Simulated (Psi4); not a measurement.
# B2PLYP/def2-TZVP (density fitting, density fitting for correlation, sweep point 8) run of SO2 (SMILES O=S=O)

What is the vertical singlet–triplet gap of SO2 at B2PLYP/def2-TZVP (density fitting, density fitting for correlation, sweep point 8)? Input form: a Python script.

Program for the calculation: Psi4 1.11.

4 further runs of the same task are left out: 4 set aside as unsound or not needed.

**Experimental background.**

In its ground state SO$_2$ is a bent molecule with two equivalent, short S–O bonds of multiple-bond character, whose motions are a symmetric stretch $\nu_1$, a bend $\nu_2$ and an antisymmetric stretch $\nu_3$.

For the ground state, FTIR absorption of 1000 µL/L SO$_2$ in SF$_6$ at about atmospheric pressure has its characteristic peak at $1360$ cm$^{-1}$ [2]. The source calls this the symmetrical stretch [2], but the position is that of $\nu_3$; $\nu_1$ lies well below it. The monomer in its stable site in solid argon at 10 K has $\nu_3$ at $1355.0$ cm$^{-1}$ [3], and the small difference may come from the matrix.

Most of the values here are for the excited $\tilde{C}\,^1B_2$ state. Its 0–0 origin, from rotationally resolved UV spectra of earlier work, is $42573.450 \pm 0.004$ cm$^{-1}$ (uncertainties for this state are $2\sigma$) [1]. This origin includes the change in zero-point energy, which puts it roughly 700 cm$^{-1}$ below the difference between the potential minima. The same earlier work gives $\nu_2 = 377.483 \pm 0.004$ cm$^{-1}$, and a Coriolis-deperturbed fit based on earlier data gives $\nu_1 = 960.047 \pm 0.019$ cm$^{-1}$ [1].

IR-UV double resonance fluorescence in a supersonic jet places the $\nu_3$ fundamental at $212.576 \pm 0.006$ cm$^{-1}$ and the deperturbed levels $(0,0,3)$ and $(0,0,5)$ at $890.943 \pm 0.011$ and $1595.795 \pm 0.013$ cm$^{-1}$ [1]. The step from one to three quanta is thus 678 cm$^{-1}$, more than three times the fundamental, so no harmonic ladder describes this mode. Combination levels include $(0,1,1)$ at $582.196 \pm 0.010$ cm$^{-1}$, also deperturbed, and $(1,0,1)$ at $1261.311 \pm 0.007$ cm$^{-1}$ [1].

The effective rotational constants of the $\tilde{C}$ zero-point level, again from earlier work, are $A = 1.15050 \pm 0.00009$, $B = 0.34751 \pm 0.00005$ and $C = 0.26537 \pm 0.00004$ cm$^{-1}$ [1]. With one quantum of $\nu_3$ they become $1.1474 \pm 0.0016$, $0.3444 \pm 0.0005$ and $0.2614 \pm 0.0004$ cm$^{-1}$ [1].

In the absorption band between 190 and 220 nm, trace SO$_2$ in SF$_6$ has a peak at $205.79$ nm, located from the common zero of first-derivative spectra taken with an excimer lamp [4]. It is a single vibronic feature and not a vertical excitation energy.

Double ionisation of an effusive jet by $40.81$ eV photons, followed by electron and ion coincidences, yields O$_2^+$ + S$^+$ with an onset at about $35.3$ eV and peak intensity at about $36.2$ eV [5]. The channel arises from dication states in the region of $^3B_1$, $^1B_1$ and $^1B_2$, and its onset is well above the thermodynamic threshold for ground-state products [5].

Sources

[1] "Observation of b$_2$ symmetry vibrational levels of the SO$_2$ $\tilde{\mbox{C}}$ $^1$B$_2$ state: Vibrational level staggering, Coriolis interactions, and rotation-vibration constants" (2016, arXiv:1604.06817)
[2] "Electrochemical and Infrared Absorption Spectroscopy Detection of SF6 Decomposition Products" (2017, doi:10.3390/s17112627)
[3] "Structure and IR Spectroscopic Properties of HNCO Complexes with SO2 Isolated in Solid Argon" (2021, doi:10.3390/molecules26216441)
[4] "Application of Excimer Lamp in Quantitative Detection of SF6 Decomposition Component SO2" (2021, doi:10.3390/s21248165)
[5] "Abiotic molecular oxygen production -- ionic pathway from sulphur dioxide" (2021, arXiv:2108.12672)

This is context; the session makes no direct comparison.

### Step 1. The molecule

SO2: 3 atoms, total charge 0, spin state singlet. As SMILES, `O=S=O`. The shape is that of a PBE0-D4/def2-TZVP optimisation.

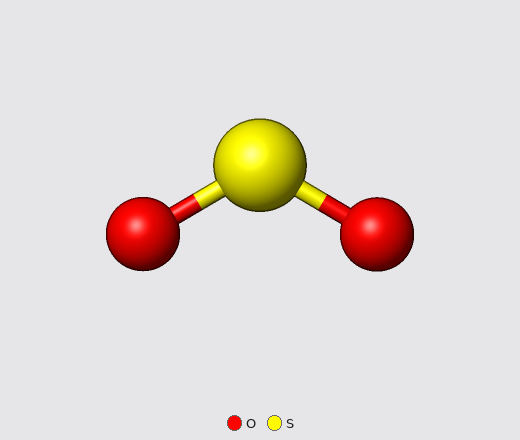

Viewed from a chosen angle; oxygen red, sulfur yellow.

### Step 2. The energy at B2PLYP/def2-TZVP (density fitting, density fitting for correlation, sweep point 8)

The input, o2s.py:

```python
import psi4

psi4.set_memory('1600 MB')
psi4.set_num_threads(1)
psi4.core.set_output_file('output.dat', False)

m = psi4.geometry("""
0 1
O     -0.974420     0.645900    -0.459510
S      0.269520     0.357380     0.186790
O      0.704900    -1.003280     0.272720
symmetry c1
""")

psi4.set_options(dict(basis='def2-TZVP', puream=True, scf_type='df', num_frozen_docc=7, dft_radial_points=250, dft_spherical_points=1202))

e_tot = psi4.energy('b2plyp', molecule=m)
print(f'b2plyp energy: {e_tot:.10f} Eh')
```

Started as:

```bash
$ python o2s.py
```

output.dat (excerpt; [...] marks lines left out):

```text
[...]
  Running in c1 symmetry.
[...]
  Nuclear repulsion =  108.393821834018610
[...]
  Multiplicity = 1
[...]
  Nalpha       = 16
  Nbeta        = 16
[...]
    Number of basis functions: 99
[...]
   @DF-RKS iter   1:  -548.09707370904516    2.66546e-02   7.24981e-03 ADIIS/DIIS
[...]
   @DF-RKS iter   8:  -548.27655117485131   -1.53165e-08   3.20299e-07 DIIS
[...]
    Orbital Energies [Eh]
    ---------------------
    Doubly Occupied:
       1A    -90.348578     2A    -19.787397     3A    -19.787371
       4A     -8.533078     5A     -6.380370     6A     -6.378537
       7A     -6.375306     8A     -1.299683     9A     -1.201576
      10A     -0.734845    11A     -0.582377    12A     -0.579536
      13A     -0.569777    14A     -0.441039    15A     -0.440437
      16A     -0.405383
[...]
  @DF-RKS Final Energy:  -548.27655117485131
   => Energetics <=
    Nuclear Repulsion Energy =            108.3938218340186097
    One-Electron Energy =                -970.9819875263475524
    Two-Electron Energy =                 334.8028693115876422
    DFT Exchange-Correlation Energy =     -20.4912547941099668
    Empirical Dispersion Energy =           0.0000000000000000
    VV10 Nonlocal Energy =                  0.0000000000000000
    Total Energy =                       -548.2765511748513063
[...]
 Multipole Moments:
 ------------------------------------------------------------------------------------
     Multipole            Electronic (a.u.)      Nuclear  (a.u.)        Total (a.u.)
 ------------------------------------------------------------------------------------
 L = 1.  Multiply by 2.5417464519 to convert [e a0] to [Debye]
 Dipole X            :          0.5010074            0.0041056            0.5051130
 Dipole Y            :          0.5517863            0.0045215            0.5563078
 Dipole Z            :         -0.0000000            0.0000000           -0.0000000
 Magnitude           :                                                    0.7514103
[...]
```

The script printed:

```text
b2plyp energy: -548.4953036274 Eh
```

It took 25 s on 1 thread of Intel Xeon at 2.70GHz, shared host; peak memory 1.3 GiB.

### Step 3. The triplet at the same level

The input, job.py:

```python
import psi4

psi4.set_memory(1600000000)
psi4.set_num_threads(1)
psi4.set_output_file('output.dat', False)

m = psi4.geometry("""
0 3
O     -0.974420     0.645900    -0.459510
S      0.269520     0.357380     0.186790
O      0.704900    -1.003280     0.272720
units angstrom
symmetry c1
""")

psi4.set_options({
    'basis': 'def2-TZVP',
    'reference': 'uks',
    'puream': True,
    'scf_type': 'df',
    'num_frozen_docc': 7,
    'dft_radial_points': 250,
    'dft_spherical_points': 1202,
    'maxiter': 100,
})

e_tot = psi4.energy("b2plyp", molecule=m)
print(f'total energy {e_tot:.8f} hartree = {e_tot * 27.211386:.5f} eV')
```

Started as:

```bash
$ python job.py
```

output.dat (excerpt; [...] marks lines left out):

```text
[...]
  Running in c1 symmetry.
[...]
  Nuclear repulsion =  108.393821834018610
[...]
  Multiplicity = 3
[...]
  Nalpha       = 17
  Nbeta        = 15
[...]
    Number of basis functions: 99
[...]
   @DF-UKS iter   1:  -547.99216122862833    1.31567e-01   6.90827e-03 DIIS/ADIIS
[...]
   @DF-UKS iter  10:  -548.16664557683873   -4.79281e-08   4.99816e-07 DIIS
[...]
   @S^2 Observed:                2.030888653E+00
[...]
    Orbital Energies [Eh]
    ---------------------
    Alpha Occupied:
       1A    -90.326528     2A    -19.806377     3A    -19.806334
       4A     -8.518635     5A     -6.368757     6A     -6.365898
       7A     -6.362328     8A     -1.326464     9A     -1.235796
      10A     -0.779039    11A     -0.615797    12A     -0.611273
      13A     -0.600890    14A     -0.504453    15A     -0.467519
      16A     -0.461778    17A     -0.288970
    Alpha Virtual:
      18A      0.089603    19A      0.102160    20A      0.269329
      21A      0.271889    22A      0.336318    23A      0.366732
      24A      0.384252    25A      0.424543    26A      0.449843
[...]
  @DF-UKS Final Energy:  -548.16664557683873
   => Energetics <=
    Nuclear Repulsion Energy =            108.3938218340186097
    One-Electron Energy =                -970.9165825091902207
    Two-Electron Energy =                 334.8622044930985453
    DFT Exchange-Correlation Energy =     -20.5060893947656027
    Empirical Dispersion Energy =           0.0000000000000000
    VV10 Nonlocal Energy =                  0.0000000000000000
    Total Energy =                       -548.1666455768387323
[...]
 Multipole Moments:
 ------------------------------------------------------------------------------------
     Multipole            Electronic (a.u.)      Nuclear  (a.u.)        Total (a.u.)
 ------------------------------------------------------------------------------------
 L = 1.  Multiply by 2.5417464519 to convert [e a0] to [Debye]
 Dipole X            :          0.4005315            0.0041056            0.4046370
 Dipole Y            :          0.4412569            0.0045215            0.4457784
 Dipole Z            :         -0.0000000            0.0000000           -0.0000000
 Magnitude           :                                                    0.6020378
[...]
```

The script printed:

```text
total energy -548.37215495 hartree = -14921.96638 eV
```

Wall time 49 s (1 thread of Intel Xeon at 2.70GHz, shared host); peak memory 1.3 GiB.

### Step 4. Outcome

At B2PLYP/def2-TZVP (density fitting, density fitting for correlation, sweep point 8), 7 core orbitals frozen:

| quantity | value |
| --- | --- |
| singlet: total energy | -548.49530 Eh |
| singlet: HOMO energy (SCF part's orbitals) | -11.03 eV |
| singlet: LUMO energy (SCF part's orbitals) | -1.98 eV |
| singlet: HOMO–LUMO gap (SCF part's orbitals) | 9.05 eV |
| triplet: total energy | -548.37215 Eh |
| triplet: HOMO energy (SCF part's orbitals) (highest over α and β) | -7.86 eV |
| triplet: LUMO energy (SCF part's orbitals) (lowest over α and β) | -4.81 eV |
| triplet: ⟨S²⟩ | 2.031 |
| vertical energy of the triplet above the singlet | 3.351 eV |

At this shape the triplet lies 3.35 eV (323 kJ/mol) above the singlet.
